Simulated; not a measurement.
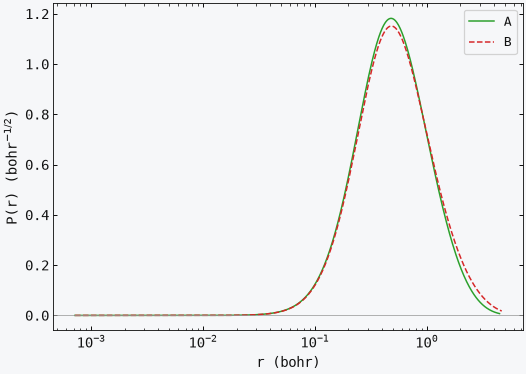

Two charge states of ytterbium were computed: Yb²⁺ in [Xe] 4f14; Yb³⁺ in [Xe] 4f13. Computed with the in-house radial solver: scalar-relativistic Kohn-Sham, PBE, spin-unpolarised, spherical densities, finite nucleus.

The plot shows P(r) = r R(r) of the 4f orbital in both runs (large components where relativistic).

Q: Which curve belongs to which run?

Answer: A is Yb³⁺ in [Xe] 4f13 (⟨r⟩ = 0.732 bohr, eigenvalue −36.0 eV); B is Yb²⁺ in [Xe] 4f14 (⟨r⟩ = 0.780 bohr, eigenvalue −17.6 eV). Fewer electrons screen less, so the orbital shrinks.

Cost: of two timed runs behind this, the shorter took 0.14 s of wall time and the longer 0.15 s, on one thread (processor not recorded).
